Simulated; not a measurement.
**SiWN3: from a guess to a relaxed structure**

The task: take a trial cell of SiWN3 to zero force and stress.

Method: DFT PBE, scalar-relativistic, plane waves, PAW.

2 further runs of the same task are left out: 1 that didn't finish, 1 set aside as unsound or not needed.

**1. Starting point**

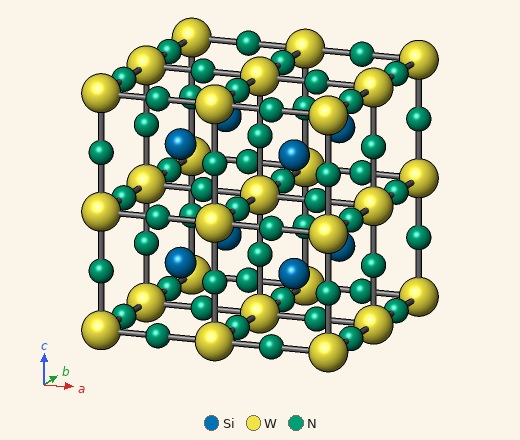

The starting structure, seen slightly off an axis (silicon blue, tungsten yellow, nitrogen teal). 2×2×2 cells are drawn. Atoms on the faces are drawn again on the opposite ones.

As a file:

```xyz
5
Lattice="3.9149 0.0000 0.0000 0.0000 3.9149 0.0000 0.0000 0.0000 3.9149" Properties=species:S:1:pos:R:3 pbc="T T T"
Si    1.9575    1.9575    1.9575
W     0.0000    0.0000    0.0000
N     0.0000    1.9575    0.0000
N     0.0000    0.0000    1.9575
N     1.9575    0.0000    0.0000
```

Recipe of the guess: species swapped into a database cell of KCaF3 (Pm-3m, No. 221), with Si on the K sites, W on the Ca sites and N on the F sites. Its size is a rough estimate.

**2. The guess as it stands, on a coarse mesh**

File input.yaml:

```yaml
crystal:
  lattice:
    - [3.9149427, 0.0, 0.0]
    - [0.0, 3.9149427, 0.0]
    - [0.0, 0.0, 3.9149427]
  atoms:
    - { symbol: Si, position: [0.5, 0.5, 0.5] }
    - { symbol: W, position: [0.0, 0.0, 0.0] }
    - { symbol: "N", position: [0.0, 0.5, 0.0] }
    - { symbol: "N", position: [0.0, 0.0, 0.5] }
    - { symbol: "N", position: [0.5, 0.0, 0.0] }
basis:
  ecutwfc: 420
kpoints:
  mp_grid: { grid: [4, 4, 4] }
hamiltonian:
  xc: pbe
scf:
  occupations: { method: gaussian, width: 0.1 }
  lower_state_search: "off"
output:
  forces: true
  stress: true
  eigenvalues: true
```

The run is started by

```bash
> dft run input.yaml --threads 1 --pin off --max-ram 2560MiB --backend cpu --events-out ev --progress --plain --runs-dir out
```

The program printed:

```text
Warning: RAYON_NUM_THREADS=1 ignored (pool sized by the plan → 1); use --threads N
Engine: dft, x86_64-unknown-linux-gnu
Pseudopotentials: kind: paw
Pseudopotential: Si, paw, valence charge 4, recommended cutoff 420 eV (normal), Si.paw
Pseudopotential: W, paw, valence charge 14, recommended cutoff 420 eV (normal), W.paw
Pseudopotential: N, paw, valence charge 5, recommended cutoff 420 eV (normal), N.paw
Functional definition: PBE
  parameter kappa = 0.804
  parameter beta = 0.06672455060314922
  exchange = pbe_x(kappa = kappa, mu = beta*pi^2/3)
  correlation = pbe_c(beta = beta)
Crystal: 5 atoms, lattice volume = 60.003 Å³
Basis set: ecut = 420 eV, 1189 PW (Γ), exchange–correlation on 54×54×54 points (8 copies of the dense FFT grid, shifted against one another)
Bands: 22, of which v1, the nominal top of the filled ones, is band 17 counted from 1 (16 counted from 0)
Symmetry: 48 space group operations
Space group: Pm-3m (ITA 221), of the structure as read, at distance tolerance 3.9e-5 Å
k-points: 10 of 64
Non-local potential: Si, projectors of the file, l = 0: 2, l = 1: 2, l = 2: 2
Non-local potential: W, projectors of the file, l = 0: 3, l = 1: 2, l = 2: 2, l = 3: 1
Non-local potential: N, projectors of the file, l = 0: 2, l = 1: 2, l = 2: 1
PAW form: soft (Blöchl's): semilocal exchange-correlation on the pseudo side does not see the compensation charge
PAW one-centre angular grid: Si, 110 points (default); XC on 64 Gauss nodes
PAW one-centre angular grid: W, 590 points (default); XC on 64 Gauss nodes
PAW one-centre angular grid: N, 110 points (default); XC on 64 Gauss nodes
Initial density: superposition of atomic densities (neutral atoms: chi_scale 0, normalization atom), corrected by the library's trained network
Initial wavefunctions: pseudopotential atomic-orbital guess
Functional: x = pbe(κ = 0.804, μ = 0.2195149727645171), c = pbe(β = 0.06672455060314922)
SCF iter   1: F=—  HF=-12168.714210 eV  |F-HF|=—  |Δ(HF+E_count)|=         —  Δρ=6.01e-3  dr2=1.92e-2  ethr=1.77e-3  ⟨swp⟩=5.2  Hψ=1046  notcnv=0
preconditioner: auto → Kerker (q_TF=auto, 2.470 Å⁻¹)  [metal: Δε(μ)=0.035 eV  Ē_g=8.856 eV  σ=0.100 eV  W_gap=0.19  n_scr=18 (ndim 8)  ℏωp=24.0 eV  f_vac=0.000  D(μ)=5.60/eV (n_scr^D=80)]
SCF iter   2: F=—  HF=-12168.712059 eV  |F-HF|=—  |Δ(HF+E_count)|=   2.15e-3  Δρ=3.24e-3  dr2=6.13e-3  ethr=5.83e-5  ⟨swp⟩=1.0  Hψ=300  notcnv=0
SCF iter   3: F=—  HF=-12168.711156 eV  |F-HF|=—  |Δ(HF+E_count)|=   9.03e-4  Δρ=6.21e-4  dr2=2.72e-4  ethr=1.86e-5  ⟨swp⟩=2.2  Hψ=285  notcnv=0
SCF iter   4: F=—  HF=-12168.711127 eV  |F-HF|=—  |Δ(HF+E_count)|=   2.94e-5  Δρ=1.96e-4  dr2=2.18e-5  ethr=8.26e-7  ⟨swp⟩=2.1  Hψ=300  notcnv=0
SCF iter   5: F=—  HF=-12168.710778 eV  |F-HF|=—  |Δ(HF+E_count)|=   3.49e-4  Δρ=3.57e-5  dr2=6.11e-7  ethr=6.59e-8  ⟨swp⟩=2.2  Hψ=328  notcnv=0
SCF iter   6: F=-12168.710779 eV  HF=-12168.710779 eV  |F-HF|=4.64e-8  |Δ(HF+E_count)|=   6.80e-7  Δρ=9.42e-6  dr2=5.92e-8  ethr=3.03e-10  ⟨swp⟩=8.2  Hψ=997  notcnv=0
SCF 1 converged in 6 iterations: F = -12168.710779 eV  dr2 = 5.92e-8
SCF converged after 6 iterations
Free energy (F): -12168.710779 eV
Harris-Foulkes:  -12168.710779 eV  (|F-HF|=4.64e-8)
Internal energy: -12168.678930 eV  (E = F + TS)
E sigma→0 (E₀):  -12168.694854 eV
Entropy (-TS):   -0.031849 eV (-6.370 meV/atom)
Fermi energy:    10.545501 eV
--- Per-component energies (eV) ---
  E_band       = -178.591061
  E_kinetic    = 871.468423
  E_local      = -1926.478687  (includes V_loc(G=0)·N_el)
  E_nonlocal   = 162.646620
  E_hartree    = 701.996041
  E_xc         = -499.115675
  E_vxc        = -509.833628  (∫ρ·V_xc dr)
  E_paw        = -9453.112954  (= ΣΔE_a)
  E_vpaw       = -180.379149  (= ΣTr[D̂ρ^β])
  E_aug_tail   = 0.000221  (compensation charges beyond the density's cutoff)
  E_ewald      = -2026.082920
  E_smearing   = -0.031849  (= −TS)
  E_closure    = -0.000000  (closes the sum)
  Σ components = -12168.710779   (vs F -12168.710779, Δ=0.00e0)
--- Forces (eV/Å), atoms counted from 1 ---
  atom   1  Si    -0.00000000     0.00000000     0.00000000
  atom   2  W     -0.00000000     0.00000000    -0.00000000
  atom   3  N      0.00000000    -0.00000000     0.00000000
  atom   4  N      0.00000000    -0.00000000    -0.00000000
  atom   5  N      0.00000000    -0.00000000     0.00000000
  max |Σ_I F_I| component: 5.74e-30 eV/Å
--- Stress (GPa, compression-positive) ---
        9.749031       0.000000       0.000000
        0.000000       9.749031       0.000000
        0.000000       0.000000       9.749031
  P = ⅓ Tr σ = 9.7490 GPa (97.490 kbar)
--- Band table (eV; the first three rows and the last of 10) ---
  k-point 0: bands = ["-63.7199", "-28.0396", "-28.0396", "-28.0396", "-5.1845", "-3.1844", "-3.1844", "5.4588", "6.7111", "6.7111", "6.7111", "9.8013", "9.8013", "9.8013", "10.4690", "10.4690", "10.4690", "10.5464", "10.5464", "10.5464", "15.5820", "15.5820"]
  k-point 1: bands = ["-63.7199", "-28.0575", "-28.0380", "-28.0380", "-4.7833", "-3.1497", "-2.8850", "4.2135", "6.6100", "6.6100", "6.6133", "8.4279", "8.4279", "9.3271", "9.5431", "10.3920", "10.3920", "10.6170", "13.0066", "13.0066", "14.0162", "14.8829"]
  k-point 2: bands = ["-63.7198", "-28.0755", "-28.0365", "-28.0365", "-4.3683", "-3.1145", "-2.4613", "4.0266", "4.3525", "6.4087", "6.4087", "8.0368", "8.0368", "8.9207", "10.4712", "10.4712", "10.6901", "11.1053", "12.1313", "13.9666", "13.9666", "14.9735"]
  k-point 9: bands = ["-63.7195", "-28.0688", "-28.0688", "-28.0688", "-1.9236", "-1.9236", "-1.9236", "3.9790", "3.9790", "3.9790", "4.3077", "4.4682", "4.4682", "4.8357", "11.4242", "11.4242", "11.4242", "13.6639", "13.6639", "13.6639", "17.3061", "17.3061"]
```

Wall time 2 s (1 thread of Intel Xeon at 2.50GHz (Skylake/Cascade Lake), shared host); peak memory 0.32 GiB.

Read-out: pressure 9.7 GPa, largest force 0.00 eV/Å, gap on this mesh none (metal). A guess like this is first relaxed loosely on the coarse mesh.

**3. A loose first relaxation**

input.yaml, as its differences from that of step 2:

```diff
@@ -24 +24,6 @@
   eigenvalues: true
+relax:
+  adjacent_minimum: "off"
+  f_tol: 0.04
+  max_steps: 70
+  cell: { stress_tol: 0.4 }
```

The run is started by

```bash
> dft run input.yaml --threads 1 --pin off --max-ram 2560MiB --backend cpu --events-out ev --progress --plain --runs-dir out
```

The program printed:

```text
Warning: RAYON_NUM_THREADS=1 ignored (pool sized by the plan → 1); use --threads N
[... 10 set-up lines as earlier in the session ...]
Crystal: 5 atoms, lattice volume = 60.003 Å³
Basis set: ecut = 420 eV, 1189 PW (Γ), exchange–correlation on 54×54×54 points (8 copies of the dense FFT grid, shifted against one another)
Bands: 22, of which v1, the nominal top of the filled ones, is band 17 counted from 1 (16 counted from 0)
[... 2 set-up lines as earlier in the session ...]
k-points: 10 of 64
[... 10 set-up lines as earlier in the session ...]
SCF iter   1: F=—  HF=-12168.714210 eV  |F-HF|=—  |Δ(HF+E_count)|=         —  Δρ=6.01e-3  dr2=1.92e-2  ethr=1.77e-3  ⟨swp⟩=5.2  Hψ=1046  notcnv=0
preconditioner: auto → Kerker (q_TF=auto, 2.470 Å⁻¹)  [metal: Δε(μ)=0.035 eV  Ē_g=8.856 eV  σ=0.100 eV  W_gap=0.19  n_scr=18 (ndim 8)  ℏωp=24.0 eV  f_vac=0.000  D(μ)=5.60/eV (n_scr^D=80)]
SCF iter   2: F=—  HF=-12168.712058 eV  |F-HF|=—  |Δ(HF+E_count)|=   2.15e-3  Δρ=3.24e-3  dr2=6.13e-3  ethr=5.83e-5  ⟨swp⟩=1.0  Hψ=300  notcnv=0
SCF iter   3: F=—  HF=-12168.711159 eV  |F-HF|=—  |Δ(HF+E_count)|=   9.00e-4  Δρ=6.21e-4  dr2=2.72e-4  ethr=1.86e-5  ⟨swp⟩=2.2  Hψ=285  notcnv=0
SCF iter   4: F=—  HF=-12168.711129 eV  |F-HF|=—  |Δ(HF+E_count)|=   2.94e-5  Δρ=1.96e-4  dr2=2.18e-5  ethr=8.26e-7  ⟨swp⟩=2.0  Hψ=290  notcnv=0
SCF iter   5: F=—  HF=-12168.710778 eV  |F-HF|=—  |Δ(HF+E_count)|=   3.51e-4  Δρ=3.57e-5  dr2=6.11e-7  ethr=6.59e-8  ⟨swp⟩=2.2  Hψ=328  notcnv=0
SCF iter   6: F=-12168.710779 eV  HF=-12168.710779 eV  |F-HF|=4.64e-8  |Δ(HF+E_count)|=   6.79e-7  Δρ=9.43e-6  dr2=5.93e-8  ethr=3.03e-10  ⟨swp⟩=8.2  Hψ=998  notcnv=0
SCF 1 converged in 6 iterations: F = -12168.710779 eV  dr2 = 5.93e-8
relax step   1: F+E_penalty+E_count = -12168.71077873 eV  Δ(F+E_penalty+E_count) = +0.000e0 eV  max|allowed force component| = 1.563e-29 eV/Å  Δτ_max = 0.0000 Å  P = +9.749 GPa  Ω = 60.003 Å³  (6 SCF iters, dr2 threshold 1.00e-7 eV, accepted)
Crystal: 5 atoms, lattice volume = 63.010 Å³
Basis set: ecut = 420 eV, 1237 PW (Γ), exchange–correlation on 54×54×54 points (8 copies of the dense FFT grid, shifted against one another)
Initial density: handed on by an earlier stage of this run
Initial wavefunctions: those handed on with the density
iter 1 solved again at ethr=3.87e-4 eV; its pass at ethr=3.10e-3 eV (dr2=1.28e-1 eV) is discarded
SCF iter   1: F=—  HF=-12168.794427 eV  |F-HF|=—  |Δ(HF+E_count)|=         —  Δρ=1.41e-2  dr2=1.35e-1  ethr=3.87e-4  ⟨swp⟩=1.0  Hψ=1416  notcnv=0
preconditioner: auto → Kerker (q_TF=auto, 2.449 Å⁻¹)  [metal: Δε(μ)=0.043 eV  Ē_g=8.508 eV  σ=0.100 eV  W_gap=0.24  n_scr=18 (ndim 8)  ℏωp=23.4 eV  f_vac=0.000  D(μ)=6.14/eV (n_scr^D=80)]
SCF iter   2: F=—  HF=-12168.778445 eV  |F-HF|=—  |Δ(HF+E_count)|=   1.60e-2  Δρ=7.40e-3  dr2=4.04e-2  ethr=3.87e-4  ⟨swp⟩=1.0  Hψ=220  notcnv=0
SCF iter   3: F=—  HF=-12168.771796 eV  |F-HF|=—  |Δ(HF+E_count)|=   6.65e-3  Δρ=1.30e-3  dr2=1.12e-3  ethr=1.23e-4  ⟨swp⟩=2.1  Hψ=315  notcnv=0
SCF iter   4: F=—  HF=-12168.771682 eV  |F-HF|=—  |Δ(HF+E_count)|=   1.14e-4  Δρ=4.02e-4  dr2=1.20e-4  ethr=3.39e-6  ⟨swp⟩=2.3  Hψ=320  notcnv=0
SCF iter   5: F=—  HF=-12168.771359 eV  |F-HF|=—  |Δ(HF+E_count)|=   3.23e-4  Δρ=9.20e-5  dr2=7.85e-6  ethr=3.64e-7  ⟨swp⟩=1.6  Hψ=253  notcnv=0
SCF iter   6: F=-12168.771360 eV  HF=-12168.771360 eV  |F-HF|=1.85e-7  |Δ(HF+E_count)|=   5.60e-7  Δρ=2.37e-5  dr2=3.55e-7  ethr=1.52e-9  ⟨swp⟩=4.3  Hψ=1040  notcnv=0
SCF 2 converged in 6 iterations: F = -12168.771360 eV  dr2 = 3.55e-7
relax step   2: F+E_penalty+E_count = -12168.77135965 eV  Δ(F+E_penalty+E_count) = -6.058e-2 eV  max|allowed force component| = 1.103e-30 eV/Å  Δτ_max = 0.0000 Å  P = -1.978 GPa  Ω = 63.010 Å³  energy of the carried Pulay correction = -8.210e-3 eV  (6 SCF iters, dr2 threshold 5.00e-7 eV, accepted)
Crystal: 5 atoms, lattice volume = 62.481 Å³
Basis set: ecut = 420 eV, 1213 PW (Γ), exchange–correlation on 54×54×54 points (8 copies of the dense FFT grid, shifted against one another)
iter 1 solved again at ethr=1.15e-5 eV; its pass at ethr=3.10e-3 eV (dr2=3.80e-3 eV) is discarded
SCF iter   1: F=—  HF=-12168.777185 eV  |F-HF|=—  |Δ(HF+E_count)|=         —  Δρ=2.30e-3  dr2=3.53e-3  ethr=1.15e-5  ⟨swp⟩=1.0  Hψ=1198  notcnv=0
preconditioner: auto → Kerker (q_TF=auto, 2.453 Å⁻¹)  [metal: Δε(μ)=0.050 eV  Ē_g=8.618 eV  σ=0.100 eV  W_gap=0.27  n_scr=18 (ndim 8)  ℏωp=23.5 eV  f_vac=0.000  D(μ)=5.39/eV (n_scr^D=80)]
SCF iter   2: F=—  HF=-12168.776727 eV  |F-HF|=—  |Δ(HF+E_count)|=   4.58e-4  Δρ=1.19e-3  dr2=1.01e-3  ethr=1.07e-5  ⟨swp⟩=1.0  Hψ=220  notcnv=0
SCF iter   3: F=—  HF=-12168.776548 eV  |F-HF|=—  |Δ(HF+E_count)|=   1.78e-4  Δρ=1.58e-4  dr2=1.44e-5  ethr=3.06e-6  ⟨swp⟩=2.2  Hψ=312  notcnv=0
SCF iter   4: F=—  HF=-12168.776229 eV  |F-HF|=—  |Δ(HF+E_count)|=   3.20e-4  Δρ=3.10e-5  dr2=7.96e-7  ethr=4.36e-8  ⟨swp⟩=2.9  Hψ=414  notcnv=0
iter 5 did not close the SCF: its close was put off for the readings that it lacked (scf_convergence_deferred on its scf_iter line)
SCF iter   5: F=-12168.776229 eV  HF=-12168.776229 eV  |F-HF|=5.49e-8  |Δ(HF+E_count)|=   4.91e-8  Δρ=1.02e-5  dr2=1.00e-7  ethr=2.41e-9  ⟨swp⟩=2.2  Hψ=328  notcnv=0
SCF iter   6: F=-12168.776229 eV  HF=-12168.776229 eV  |F-HF|=6.11e-10  |Δ(HF+E_count)|=   9.11e-9  Δρ=2.20e-6  dr2=2.70e-9  ethr=3.03e-10  ⟨swp⟩=2.4  Hψ=642  notcnv=0
SCF 3 converged in 6 iterations: F = -12168.776229 eV  dr2 = 2.70e-9
relax step   3: F+E_penalty+E_count = -12168.77622866 eV  Δ(F+E_penalty+E_count) = -4.869e-3 eV  max|allowed force component| = 1.367e-30 eV/Å  Δτ_max = 0.0000 Å  P = -0.106 GPa  Ω = 62.481 Å³  energy of the carried Pulay correction = -6.797e-3 eV  (6 SCF iters, dr2 threshold 5.00e-7 eV, accepted)
Initial wavefunctions: pseudopotential atomic-orbital guess (no wavefunctions were taken with the density)
iter 1 solved again at ethr=2.19e-8 eV; its pass at ethr=3.10e-3 eV (dr2=7.24e-6 eV) is discarded
SCF iter   1: F=—  HF=-12168.785117 eV  |F-HF|=—  |Δ(HF+E_count)|=         —  Δρ=2.70e-4  dr2=1.03e-5  ethr=2.19e-8  ⟨swp⟩=3.0  Hψ=1635  notcnv=0
preconditioner: auto → Kerker (q_TF=auto, 2.453 Å⁻¹)  [metal: Δε(μ)=0.043 eV  Ē_g=8.608 eV  σ=0.100 eV  W_gap=0.23  n_scr=18 (ndim 8)  ℏωp=23.5 eV  f_vac=0.000  D(μ)=5.54/eV (n_scr^D=80)]
SCF iter   2: F=—  HF=-12168.784837 eV  |F-HF|=—  |Δ(HF+E_count)|=   2.80e-4  Δρ=1.39e-4  dr2=2.48e-6  ethr=2.19e-8  ⟨swp⟩=2.0  Hψ=369  notcnv=0
SCF iter   3: F=—  HF=-12168.784849 eV  |F-HF|=—  |Δ(HF+E_count)|=   1.21e-5  Δρ=1.41e-5  dr2=5.37e-8  ethr=7.52e-9  ⟨swp⟩=2.0  Hψ=342  notcnv=0
iter 4 did not close the SCF: its close was put off for the readings that it lacked (scf_convergence_deferred on its scf_iter line)
SCF iter   4: F=-12168.784849 eV  HF=-12168.784849 eV  |F-HF|=1.37e-9  |Δ(HF+E_count)|=   4.61e-8  Δρ=2.94e-6  dr2=2.46e-9  ethr=1.63e-10  ⟨swp⟩=2.3  Hψ=322  notcnv=0
iter 5 did not close the SCF: its close was put off for the readings that it lacked (scf_convergence_deferred on its scf_iter line)
SCF iter   5: F=-12168.784849 eV  HF=-12168.784849 eV  |F-HF|=1.80e-10  |Δ(HF+E_count)|=   2.40e-9  Δρ=5.57e-7  dr2=2.59e-10  ethr=7.45e-12  ⟨swp⟩=2.5  Hψ=316  notcnv=0
SCF iter   6: F=-12168.784849 eV  HF=-12168.784849 eV  |F-HF|=7.28e-12  |Δ(HF+E_count)|=  5.46e-12  Δρ=8.60e-8  dr2=3.76e-12  ethr=1.00e-12  ⟨swp⟩=2.3  Hψ=605  notcnv=0
SCF 4 converged in 6 iterations: F = -12168.784849 eV  dr2 = 3.76e-12
relax step   4: F+E_penalty+E_count = -12168.78484931 eV  Δ(F+E_penalty+E_count) = -8.621e-3 eV  max|allowed force component| = 8.940e-31 eV/Å  Δτ_max = 0.0000 Å  P = +0.094 GPa  Ω = 62.481 Å³  stress off target by 9.41e-2 GPa  SCF on the basis re-selected at this cell (its energy is not comparable with the rows above)  (6 SCF iters)
basis re-selected at this cell: Δ(F+E_penalty+E_count) = -8.621e-3 eV, ΔP = +0.200 GPa vs the last step (what re-selecting the basis moved, of the pressure what is left beyond the Pulay correction that the steps carried, after the strain that the cell walked since its last selection, with what the two solves' SCF thresholds leave and, on support functions, any second-order correction that the steps lacked; it is no measure of the basis error at this ecutwfc). This SCF's stress stands 9.41e-2 GPa from its target on what of the cell is left free (relax.cell.stress_tol is 4.00e-1 GPa) and its largest allowed force component is 8.94e-31 eV/Å (relax.f_tol is 4.00e-2 eV/Å): within both
SCF converged after 6 iterations
Free energy (F): -12168.784849 eV
Harris-Foulkes:  -12168.784849 eV  (|F-HF|=7.28e-12)
Internal energy: -12168.757145 eV  (E = F + TS)
E sigma→0 (E₀):  -12168.770997 eV
Entropy (-TS):   -0.027704 eV (-5.541 meV/atom)
Fermi energy:    9.955415 eV
--- Per-component energies (eV) ---
  E_band       = -196.598914
  E_kinetic    = 865.456063
  E_local      = -1957.993167  (includes V_loc(G=0)·N_el)
  E_nonlocal   = 161.969983
  E_hartree    = 710.558534
  E_xc         = -497.324466
  E_vxc        = -507.457507  (∫ρ·V_xc dr)
  E_paw        = -9452.488425  (= ΣΔE_a)
  E_vpaw       = -179.691629  (= ΣTr[D̂ρ^β])
  E_aug_tail   = 0.000199  (compensation charges beyond the density's cutoff)
  E_ewald      = -1998.935865
  E_smearing   = -0.027704  (= −TS)
  E_closure    = 0.000000  (closes the sum)
  Σ components = -12168.784849   (vs F -12168.784849, Δ=0.00e0)
--- Forces (eV/Å), atoms counted from 1 ---
  atom   1  Si     0.00000000     0.00000000    -0.00000000
  atom   2  W     -0.00000000    -0.00000000     0.00000000
  atom   3  N      0.00000000     0.00000000     0.00000000
  atom   4  N      0.00000000     0.00000000     0.00000000
  atom   5  N      0.00000000     0.00000000     0.00000000
  max |Σ_I F_I| component: 1.84e-30 eV/Å
--- Stress (GPa, compression-positive) ---
        0.094055       0.000000       0.000000
        0.000000       0.094055      -0.000000
        0.000000      -0.000000       0.094055
  P = ⅓ Tr σ = 0.0941 GPa (0.941 kbar)
--- Band table (eV; the first three rows and the last of 10) ---
  k-point 0: bands = ["-64.4496", "-28.7140", "-28.7140", "-28.7140", "-5.5261", "-3.6106", "-3.6106", "4.7368", "6.2292", "6.2292", "6.2292", "9.2673", "9.2673", "9.2673", "9.8129", "9.8129", "9.8129", "9.9567", "9.9567", "9.9567", "14.7391", "14.7391"]
  k-point 1: bands = ["-64.4495", "-28.7289", "-28.7128", "-28.7128", "-5.1475", "-3.5794", "-3.3431", "3.6621", "6.0100", "6.1628", "6.1628", "7.9038", "7.9038", "8.8270", "8.9283", "9.7575", "9.7575", "10.0208", "12.2904", "12.2904", "13.2439", "14.0909"]
  k-point 2: bands = ["-64.4494", "-28.7438", "-28.7116", "-28.7116", "-4.7539", "-3.5478", "-2.9718", "3.4441", "3.9419", "6.0063", "6.0063", "7.4873", "7.4873", "8.4465", "9.8422", "9.8422", "10.0871", "10.3762", "11.4371", "13.1927", "13.1927", "14.1638"]
  k-point 9: bands = ["-64.4492", "-28.7384", "-28.7384", "-28.7384", "-2.4970", "-2.4970", "-2.4970", "3.6759", "3.6759", "3.6759", "3.8138", "4.0829", "4.0829", "4.2024", "10.8008", "10.8008", "10.8008", "12.8959", "12.8959", "12.8959", "16.3600", "16.3600"]
--- Relaxed structure (3 steps of the walk, 3 accepted, 1 SCFs on fresh bases) ---
  F+E_penalty+E_count = -12168.78484931 eV   max|allowed force component| = 8.940e-31 eV/Å   (the final SCF, on the basis selected at the relaxed cell)
  cell:  # Å, volume = 62.4815 Å³
    - [3.9681105710245324, 6.7407548053553255e-34, 2.5679065925163143e-34]
    - [6.7407548053553255e-34, 3.9681105710245324, 0.0]
    - [2.5679065925163143e-34, 0.0, 3.9681105710245324]
  atoms:
    - { symbol: Si, position: [0.5, 0.5, 0.5] }
    - { symbol: W, position: [3.6731768559706774e-34, -6.559244385661398e-36, -5.903319947095751e-35] }
    - { symbol: N, position: [3.6731768559707595e-34, 0.5, -5.903319947095762e-35] }
    - { symbol: N, position: [3.6731768559707736e-34, -6.55924438565627e-36, 0.5] }
    - { symbol: N, position: [0.5, -7.215168824228834e-35, 6.559244385662573e-36] }
```

Wall time 9.5 s (1 thread of Intel Xeon at 2.50GHz (Skylake/Cascade Lake), shared host); peak memory 0.34 GiB.

Step by step:

| step | energy from step 1 (eV/cell) | largest force component (eV/Å) | pressure (GPa) | volume (Å³) |
| --- | --- | --- | --- | --- |
| 1 | 0.0000 | 0.0000 | 9.75 | 60.00 |
| 2 | -0.0606 | 0.0000 | -1.98 | 63.01 |
| 3 | -0.0655 | 0.0000 | -0.11 | 62.48 |
| 4 | -0.0741 | 0.0000 | 0.09 | 62.48 |

Step 1 is the start. Step 4 repeats the geometry before it on a plane-wave basis chosen anew for that cell, so its energy need not be comparable with the rows above.

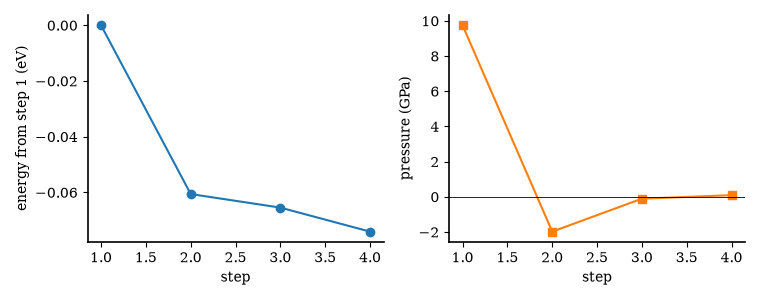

Energy and pressure along the relaxation.

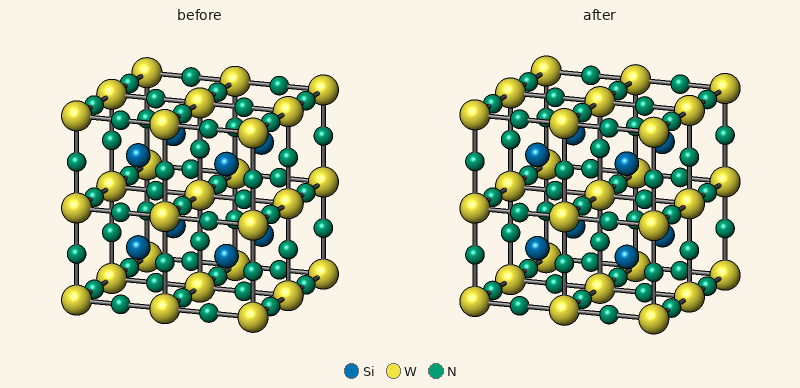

Before and after, at one scale. The change is too small to see at this scale.

|  | before | after | change |
| --- | --- | --- | --- |
| a (Å) | 3.915 | 3.968 | +1.4 % |
| b (Å) | 3.915 | 3.968 | +1.4 % |
| c (Å) | 3.915 | 3.968 | +1.4 % |
| volume (Å³/atom) | 12.00 | 12.50 | +4.1 % |
| shortest distance (Å) | 1.957 | 1.984 | +1.4 % |
| space group (0.01 Å) | Pm-3m | Pm-3m | same |

Forces and stress were held to the start's 48 operations: a distortion of lower symmetry was not tested.

[end of part 1 of 2]
